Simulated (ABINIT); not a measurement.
# The band structure of SrHfO₃

SrHfO₃ (space group P4mm, No. 99), with a = 4.138 Å and c = 4.147 Å. The plot shows bands computed with LDA in ABINIT (a plane-wave cutoff of 980 eV). Dots are the computed points. Zero is the top of the valence band.

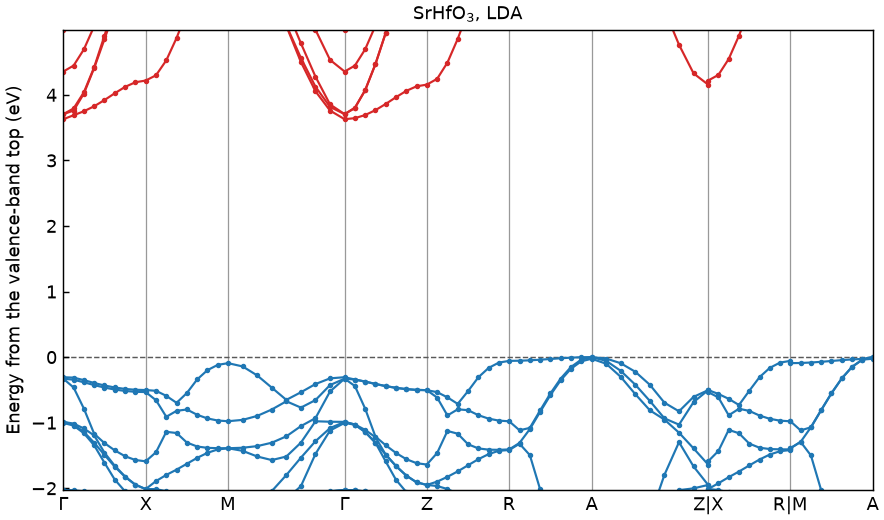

## Exercises

1. Where on the path is the highest filled state?
2. Where is the bottom of the conduction band?
3. Is the gap on this path direct, and how large is it?

## Answers

1. At A.
2. At Γ.
3. Indirect, 3.63 eV; the smallest vertical gap is 3.93 eV.

Gaps from LDA tend to fall short of measured ones, often by a third or more. The run leaves out spin–orbit coupling, which for Hf splits and shifts bands noticeably. The run says nothing on whether this crystal structure is the stable one.

Wall times in the study that this comes from, which may hold more runs than are used here (ABINIT, LDA, SrHfO3, 5 atoms, cutoff 36 Ha), all on 4 MPI ranks of Arm Neoverse V1, shared host:

| run | k-mesh | wall time |
| --- | --- | --- |
| SCF | 6×6×6 | 77 s |
| bands | – | 62 s |

Each time is that of one step. Some steps read the files of earlier runs, which need not all be listed here.
